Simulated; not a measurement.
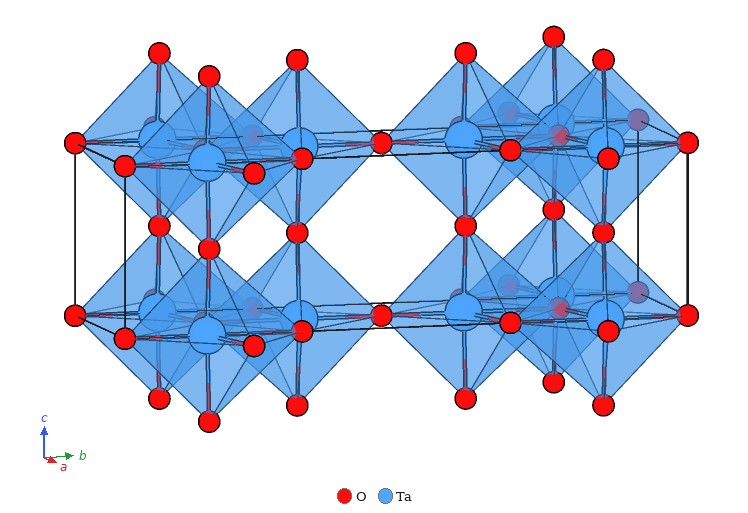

Crystal structure, polyhedral style, seen slightly off an axis. Thin lines show the drawn cell (a repeat of the simulation cell), with boundary atoms drawn in all their periodic places. Some atoms of the next cells are drawn as well.

Ta2O5, a = 3.84 Å, b = 13.01 Å, c = 3.86 Å, α = 90.00°, β = 90.00°, γ = 89.92°.

The numbers come from an electronic-structure code, DFT PBEsol, scalar-relativistic, plane waves, PAW, using a basis cut at 420 eV, k-points about 0.24 Å⁻¹ apart, Gaussian smearing of 0.02 eV, no spin polarisation.

> What does the calculation say: metal or gapped?

A semiconductor at this level, with a gap of 2.16 eV on the k-mesh (the true edges may lie between mesh points, so the gap can be somewhat smaller).

It goes back to a structure listed in the Materials Project. It was relaxed with the program, DFT PBEsol, scalar-relativistic, plane waves, PAW.

A run of the PBEsol cell relaxation behind this (7 atoms in its input) took 75 s of wall time on 2 threads of Intel Xeon Platinum 8259CL (Skylake/Cascade Lake), with a peak memory of 0.6 GiB. The host was shared, so the time is rough. The program was a development build.
